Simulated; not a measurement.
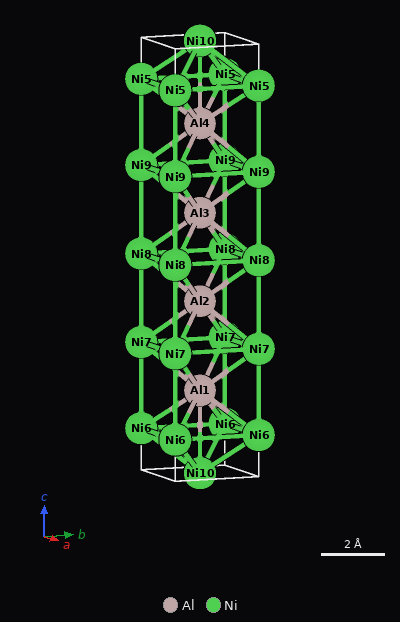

Fig. 1: The structure (ball-and-stick view of the cell of the calculation, seen slightly off an axis; atoms are numbered from 1 in the order of the input). An atom can appear more than once, as a periodic image.

# Single-point calculation, with input and output: Al2Ni3 (part 1 of 2)

- system: Al2Ni3 (P4/mmm, 10 atoms in the cell)
- method: DFT PBEsol, scalar-relativistic, plane waves, PAW, spin-polarised

The structure derives from a Materials Project entry. Figures and captions count atoms from 1; the log counts them from 0 in places.

Input:
```yaml
crystal:
  lattice:
    - [2.86914643, 0.0, 0.0]
    - [0.0, 2.86914643, 0.0]
    - [0.0, 0.0, 13.90152731]
  atoms:
    - { symbol: Al, position: [0.5, 0.5, 0.19137872] }
    - { symbol: Al, position: [0.5, 0.5, 0.3977847] }
    - { symbol: Al, position: [0.5, 0.5, 0.6022153] }
    - { symbol: Al, position: [0.5, 0.5, 0.80862128] }
    - { symbol: Ni, position: [0.0, 0.0, 0.90385694] }
    - { symbol: Ni, position: [0.0, 0.0, 0.09614306] }
    - { symbol: Ni, position: [0.0, 0.0, 0.29540283] }
    - { symbol: Ni, position: [0.0, 0.0, 0.5] }
    - { symbol: Ni, position: [0.0, 0.0, 0.70459717] }
    - { symbol: Ni, position: [0.5, 0.5, 0.0], spin: 2.0 }
basis:
  ecutwfc: 420
kpoints:
  mp_grid: { grid: [6, 6, 2] }
hamiltonian:
  xc: pbesol
scf:
  occupations: { method: gaussian, width: 0.1 }
  lower_state_search: "off"
output:
  forces: true
  stress: true
  eigenvalues: true
  populations: true
magnetization:
  spin_polarized: true
```

Hardware: 2 threads of Intel Xeon @ 2.50GHz (Skylake/Cascade Lake), 192 GiB of memory available, shared host.

Launched with:
```bash
dft run input.yaml --threads 2 --pin off --max-ram 5120MiB --backend cpu --events-out ev --progress --plain --runs-dir out
```

What the program printed:
```
Engine: dft, x86_64-unknown-linux-gnu
Pseudopotentials: kind: paw
Pseudopotential: Al, paw, valence charge 3, recommended cutoff 420 eV (normal), Al.paw
Pseudopotential: Ni, paw, valence charge 18, recommended cutoff 420 eV (normal), Ni.paw
Functional definition: PBEsol
  exchange = pbesol_x
  correlation = pbesol_c
Crystal: 10 atoms, lattice volume = 114.437 Å³
Basis set: ecut = 420 eV, 2235 PW (Γ), exchange–correlation on 40×40×192 points (8 copies of the dense FFT grid, shifted against one another)
Bands: 74, of which v1, the nominal top of the filled ones, is band 60 counted from 1 (59 counted from 0)
Symmetry: 16 space group operations
Space group: P4/mmm (ITA 123), of the structure as read, at distance tolerance 4.9e-5 Å
Magnetic group: BNS 123.339 (UNI 999), of the structure as read, at distance tolerance 4.9e-5 Å
k-points: 20 of 72
Non-local potential: Al, projectors of the file, l = 0: 2, l = 1: 2, l = 2: 1
Non-local potential: Ni, projectors of the file, l = 0: 3, l = 1: 2, l = 2: 3, l = 3: 1
PAW form: soft (Blöchl's): semilocal exchange-correlation on the pseudo side does not see the compensation charge
PAW frozen core: Al, regenerated for the run's functional, and the local potential with it (the file was generated under x = pbe(κ = 0.804, μ = 0.2195149727645171), c = pbe(β = 0.06672455060314922))
PAW frozen core: Ni, regenerated for the run's functional, and the local potential with it (the file was generated under x = pbe(κ = 0.804, μ = 0.2195149727645171), c = pbe(β = 0.06672455060314922))
PAW one-centre angular grid: Al, 110 points (default); XC on 64 Gauss nodes
PAW one-centre angular grid: Ni, 590 points (default); XC on 64 Gauss nodes
Initial density: superposition of atomic densities (chi_scale 0.1, normalization cell)
Starting moments: Σ|m| = 2 μB on 1 of 10 sites
Initial wavefunctions: pseudopotential atomic-orbital guess
Functional: x = pbesol(κ = 0.804, μ = 0.12345679012345678), c = pbesol(β = 0.046)
SCF iter   1: F=—  HF=-36934.538678 eV  |F-HF|=—  |Δ(HF+E_count)|=         —  Δρ=6.47e-2 (↑6.47e-2 ↓5.08e-2)  dr2=9.51e0  dr2_m=1.22e0  M=1.027 μB ∫|m|=1.285 μB  β_m=0.30  ethr=3.10e-3  ⟨swp⟩=5.6  Hψ=11045  notcnv=0  defer=43
preconditioner: auto → Kerker (q_TF=auto, 2.750 Å⁻¹)  [metal: Δε(μ)=0.026 eV  Ē_g=7.685 eV  σ=0.100 eV  W_gap=0.14  n_scr=40 (ndim 8)  ℏωp=29.5 eV  f_vac=0.000  D(μ)=6.10/eV (n_scr^D=52)]
spin=Collinear: Kerker preconditioning applied to the charge; magnetization (m = ρ↑ − ρ↓) channel mixes plain (no charge-response kernel on spin).
SCF iter   2: F=—  HF=-36934.183245 eV  |F-HF|=—  |Δ(HF+E_count)|=   3.55e-1  Δρ=1.15e-1 (↑3.64e-2 ↓1.15e-1)  dr2=1.69e1  dr2_m=5.21e0  M=0.179 μB ∫|m|=0.548 μB  β_m=0.30  ethr=3.10e-3  ⟨swp⟩=2.1  Hψ=4671  notcnv=0  defer=271
SCF iter   3: F=—  HF=-36933.739834 eV  |F-HF|=—  |Δ(HF+E_count)|=   4.43e-1  Δρ=5.76e-2 (↑5.76e-2 ↓2.24e-2)  dr2=6.90e0  dr2_m=6.44e-1  M=1.283 μB ∫|m|=1.585 μB  β_m=0.30  ethr=3.10e-3  ⟨swp⟩=2.2  Hψ=4180  notcnv=0  defer=276
SCF iter   4: F=—  HF=-36933.352785 eV  |F-HF|=—  |Δ(HF+E_count)|=   3.87e-1  Δρ=7.11e-2 (↑4.08e-2 ↓7.11e-2)  dr2=4.40e0  dr2_m=3.16e0  M=0.525 μB ∫|m|=0.881 μB  β_m=0.30  ethr=3.10e-3  ⟨swp⟩=2.0  Hψ=3888  notcnv=0  defer=273
SCF iter   5: F=—  HF=-36932.949907 eV  |F-HF|=—  |Δ(HF+E_count)|=   4.03e-1  Δρ=5.88e-2 (↑4.49e-2 ↓5.88e-2)  dr2=9.64e-1  dr2_m=2.58e0  M=0.695 μB ∫|m|=1.020 μB  β_m=0.30  ethr=3.10e-3  ⟨swp⟩=2.0  Hψ=3206  notcnv=0  defer=276
SCF iter   6: F=—  HF=-36933.078788 eV  |F-HF|=—  |Δ(HF+E_count)|=   1.29e-1  Δρ=4.84e-2 (↑3.46e-2 ↓4.84e-2)  dr2=1.25e0  dr2_m=1.69e0  M=0.581 μB ∫|m|=0.886 μB  β_m=0.30  ethr=8.03e-4  ⟨swp⟩=2.0  Hψ=3665  notcnv=0  defer=277
SCF iter   7: F=—  HF=-36933.081224 eV  |F-HF|=—  |Δ(HF+E_count)|=   2.44e-3  Δρ=3.84e-2 (↑3.41e-2 ↓3.84e-2)  dr2=1.99e-1  dr2_m=1.36e0  M=0.675 μB ∫|m|=1.000 μB  β_m=0.30  ethr=8.03e-4  ⟨swp⟩=2.0  Hψ=3002  notcnv=0  defer=277
SCF iter   8: F=—  HF=-36933.158053 eV  |F-HF|=—  |Δ(HF+E_count)|=   7.68e-2  Δρ=3.35e-2 (↑2.58e-2 ↓3.35e-2)  dr2=2.95e-1  dr2_m=9.14e-1  M=0.605 μB ∫|m|=0.898 μB  β_m=0.30  ethr=1.66e-4  ⟨swp⟩=1.8  Hψ=2882  notcnv=0  defer=277
SCF iter   9: F=—  HF=-36933.197409 eV  |F-HF|=—  |Δ(HF+E_count)|=   3.94e-2  Δρ=2.64e-2 (↑1.99e-2 ↓2.64e-2)  dr2=1.77e-1  dr2_m=5.61e-1  M=0.576 μB ∫|m|=0.840 μB  β_m=0.30  ethr=1.66e-4  ⟨swp⟩=1.2  Hψ=2931  notcnv=0  defer=276
SCF iter  10: F=—  HF=-36933.227633 eV  |F-HF|=—  |Δ(HF+E_count)|=   3.02e-2  Δρ=1.87e-2 (↑1.65e-2 ↓1.87e-2)  dr2=6.40e-2  dr2_m=3.23e-1  M=0.569 μB ∫|m|=0.810 μB  β_m=0.30  ethr=1.48e-4  ⟨swp⟩=1.2  Hψ=2957  notcnv=0  defer=276
SCF iter  11: F=—  HF=-36933.257199 eV  |F-HF|=—  |Δ(HF+E_count)|=   2.96e-2  Δρ=2.42e-2 (↑1.18e-2 ↓2.42e-2)  dr2=4.79e-1  dr2_m=3.27e-1  M=0.460 μB ∫|m|=0.681 μB  β_m=0.30  ethr=5.34e-5  ⟨swp⟩=1.8  Hψ=3059  notcnv=0  defer=276
Mixer restart at iter 11: flushing history
spin-set hold released at iteration 11 (the charge has settled, or the pull on large starting moments outlasts its swing): the magnetisation degrees of freedom join the quasi-Newton model from the next iteration; the mixer history was flushed
SCF iter  12: F=—  HF=-36933.291515 eV  |F-HF|=—  |Δ(HF+E_count)|=   3.43e-2  Δρ=1.81e-2 (↑1.81e-2 ↓1.03e-2)  dr2=1.09e0  dr2_m=2.55e-2  M=0.689 μB ∫|m|=0.889 μB  β_m=0.28  ethr=5.34e-5  ⟨swp⟩=2.0  Hψ=5263  notcnv=0  defer=276
SCF iter  13: F=—  HF=-36933.302417 eV  |F-HF|=—  |Δ(HF+E_count)|=   1.09e-2  Δρ=3.25e-2 (↑7.18e-3 ↓3.25e-2)  dr2=1.69e0  dr2_m=3.50e-1  M=0.326 μB ∫|m|=0.527 μB  β_m=0.04  ethr=5.34e-5  ⟨swp⟩=2.0  Hψ=5644  notcnv=0  defer=278
SCF iter  14: F=—  HF=-36933.270407 eV  |F-HF|=—  |Δ(HF+E_count)|=   3.20e-2  Δρ=1.06e-2 (↑1.06e-2 ↓8.24e-3)  dr2=9.64e-3  dr2_m=9.21e-2  M=0.509 μB ∫|m|=0.699 μB  β_m=0.06  ethr=5.34e-5  ⟨swp⟩=2.0  Hψ=4942  notcnv=0  defer=281
SCF iter  15: F=—  HF=-36933.281096 eV  |F-HF|=—  |Δ(HF+E_count)|=   1.07e-2  Δρ=7.34e-3 (↑7.34e-3 ↓5.05e-3)  dr2=6.20e-3  dr2_m=3.95e-2  M=0.469 μB ∫|m|=0.630 μB  β_m=0.24  ethr=8.03e-6  ⟨swp⟩=2.0  Hψ=3862  notcnv=0  defer=279
SCF iter  16: F=—  HF=-36933.288634 eV  |F-HF|=—  |Δ(HF+E_count)|=   7.54e-3  Δρ=1.13e-3 (↑1.13e-3 ↓1.05e-3)  dr2=1.00e-2  dr2_m=7.15e-4  M=0.374 μB ∫|m|=0.470 μB  β_m=0.33  ethr=5.17e-6  ⟨swp⟩=2.0  Hψ=4695  notcnv=0  defer=279
SCF iter  17: F=—  HF=-36933.289104 eV  |F-HF|=—  |Δ(HF+E_count)|=   4.70e-4  Δρ=1.81e-3 (↑4.88e-4 ↓1.81e-3)  dr2=1.61e-2  dr2_m=1.02e-3  M=0.365 μB ∫|m|=0.454 μB  β_m=0.34  ethr=5.17e-6  ⟨swp⟩=1.3  Hψ=2768  notcnv=0  defer=279
SCF iter  18: F=—  HF=-36933.289550 eV  |F-HF|=—  |Δ(HF+E_count)|=   4.46e-4  Δρ=1.31e-3 (↑5.41e-4 ↓1.31e-3)  dr2=1.02e-2  dr2_m=2.74e-4  M=0.368 μB ∫|m|=0.441 μB  β_m=0.30  ethr=5.17e-6  ⟨swp⟩=1.5  Hψ=2787  notcnv=0  defer=279
SCF iter  19: F=—  HF=-36933.289415 eV  |F-HF|=—  |Δ(HF+E_count)|=   1.35e-4  Δρ=1.36e-3 (↑3.63e-4 ↓1.36e-3)  dr2=4.96e-3  dr2_m=3.41e-4  M=0.371 μB ∫|m|=0.440 μB  β_m=0.32  ethr=5.17e-6  ⟨swp⟩=1.0  Hψ=2678  notcnv=0  defer=279
SCF iter  20: F=—  HF=-36933.289384 eV  |F-HF|=—  |Δ(HF+E_count)|=   3.10e-5  Δρ=1.18e-3 (↑3.41e-4 ↓1.18e-3)  dr2=4.02e-3  dr2_m=2.43e-4  M=0.371 μB ∫|m|=0.438 μB  β_m=0.31  ethr=4.14e-6  ⟨swp⟩=1.0  Hψ=2678  notcnv=0  defer=279
SCF iter  21: F=—  HF=-36933.289339 eV  |F-HF|=—  |Δ(HF+E_count)|=   4.48e-5  Δρ=2.86e-4 (↑2.16e-4 ↓2.86e-4)  dr2=5.54e-4  dr2_m=2.30e-5  M=0.373 μB ∫|m|=0.440 μB  β_m=0.44  ethr=3.35e-6  ⟨swp⟩=1.1  Hψ=2717  notcnv=0  defer=279
SCF iter  22: F=—  HF=-36933.289330 eV  |F-HF|=—  |Δ(HF+E_count)|=   8.80e-6  Δρ=1.74e-4 (↑1.28e-4 ↓1.74e-4)  dr2=2.24e-4  dr2_m=6.77e-6  M=0.376 μB ∫|m|=0.443 μB  β_m=0.56  ethr=4.62e-7  ⟨swp⟩=1.0  Hψ=2678  notcnv=0  defer=279
SCF iter  23: F=—  HF=-36933.289333 eV  |F-HF|=—  |Δ(HF+E_count)|=   3.11e-6  Δρ=1.73e-4 (↑1.09e-4 ↓1.73e-4)  dr2=1.01e-4  dr2_m=2.76e-6  M=0.380 μB ∫|m|=0.448 μB  β_m=0.78  ethr=1.87e-7  ⟨swp⟩=1.1  Hψ=2713  notcnv=0  defer=279
SCF iter  24: F=—  HF=-36933.289337 eV  |F-HF|=—  |Δ(HF+E_count)|=   3.47e-6  Δρ=1.17e-4 (↑6.27e-5 ↓1.17e-4)  dr2=3.47e-5  dr2_m=1.41e-6  M=0.380 μB ∫|m|=0.447 μB  β_m=0.89  ethr=8.46e-8  ⟨swp⟩=1.0  Hψ=2678  notcnv=0  defer=279
SCF iter  25: F=—  HF=-36933.289354 eV  |F-HF|=—  |Δ(HF+E_count)|=   1.71e-5  Δρ=2.75e-4 (↑1.14e-4 ↓2.75e-4)  dr2=2.28e-4  dr2_m=7.18e-6  M=0.378 μB ∫|m|=0.445 μB  β_m=0.89  ethr=2.89e-8  ⟨swp⟩=2.0  Hψ=4268  notcnv=0  defer=279
SCF iter  26: F=—  HF=-36933.289347 eV  |F-HF|=—  |Δ(HF+E_count)|=   6.89e-6  Δρ=7.57e-5 (↑5.65e-5 ↓7.57e-5)  dr2=1.75e-5  dr2_m=1.76e-7  M=0.379 μB ∫|m|=0.447 μB  β_m=0.59  ethr=2.89e-8  ⟨swp⟩=2.0  Hψ=3801  notcnv=0  defer=279
SCF iter  27: F=—  HF=-36933.289346 eV  |F-HF|=—  |Δ(HF+E_count)|=   8.53e-7  Δρ=1.14e-5 (↑9.12e-6 ↓1.14e-5)  dr2=4.55e-7  dr2_m=3.32e-8  M=0.379 μB ∫|m|=0.447 μB  β_m=0.57  ethr=1.46e-8  ⟨swp⟩=1.5  Hψ=2789  notcnv=0  defer=279
SCF iter  28: F=—  HF=-36933.289346 eV  |F-HF|=—  |Δ(HF+E_count)|=   2.64e-8  Δρ=1.38e-5 (↑1.19e-5 ↓1.38e-5)  dr2=6.13e-7  dr2_m=4.48e-9  M=0.379 μB ∫|m|=0.447 μB  β_m=0.57  ethr=3.79e-10  ⟨swp⟩=2.0  Hψ=3855  notcnv=0  defer=279
iter 29 did not close the SCF: its close was put off for a magnetic moment that had not settled (scf_convergence_deferred on its scf_iter line)
SCF iter  29: F=-36933.289346 eV  HF=-36933.289346 eV  |F-HF|=3.32e-8  |Δ(HF+E_count)|=   3.72e-8  Δρ=3.79e-6 (↑3.39e-6 ↓3.79e-6)  dr2=3.48e-8  dr2_m=2.83e-9  M=0.379 μB ∫|m|=0.447 μB  β_m=0.59  ethr=8.33e-11  ⟨swp⟩=9.7  Hψ=14659  notcnv=0
SCF iter  30: F=—  HF=-36933.289346 eV  |F-HF|=—  |Δ(HF+E_count)|=  5.75e-10  Δρ=6.08e-6 (↑2.69e-6 ↓6.08e-6)  dr2=1.67e-7  dr2_m=4.96e-9  M=0.380 μB ∫|m|=0.447 μB  β_m=0.62  ethr=2.90e-11  ⟨swp⟩=2.0  Hψ=3700  notcnv=0  recentre
SCF iter  31: F=-36933.289346 eV  HF=-36933.289346 eV  |F-HF|=7.90e-9  |Δ(HF+E_count)|=   1.50e-9  Δρ=1.80e-6 (↑1.39e-6 ↓1.80e-6)  dr2=8.13e-9  dr2_m=7.61e-10  M=0.380 μB ∫|m|=0.447 μB  ethr=2.90e-11  ⟨swp⟩=2.0  Hψ=7857  notcnv=0
SCF 1 converged in 31 iterations: F = -36933.289346 eV  dr2 = 8.13e-9
  greatest PAW one-centre occupation: 1.001 electrons in one spin orbital (limit 2), on the Ni atom at site 9 (counted from 0), in its partial waves of l = 1
```

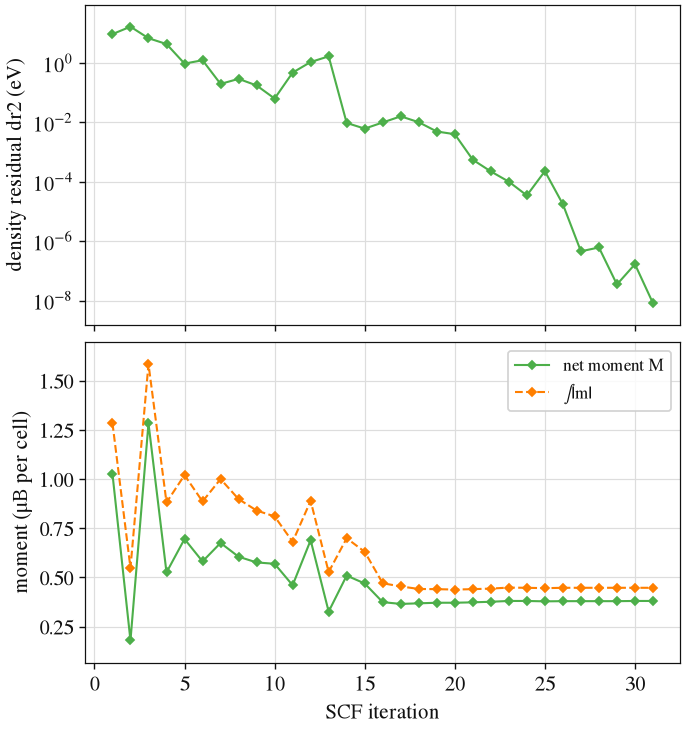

Fig. 2: Convergence of the self-consistent field: density residual dr2 and magnetic moment against the SCF iteration. The residual falls unevenly and jumps up by a factor of two or more 4 times on the way down. The net moment goes from 1.0 to 0.4 μB per cell.
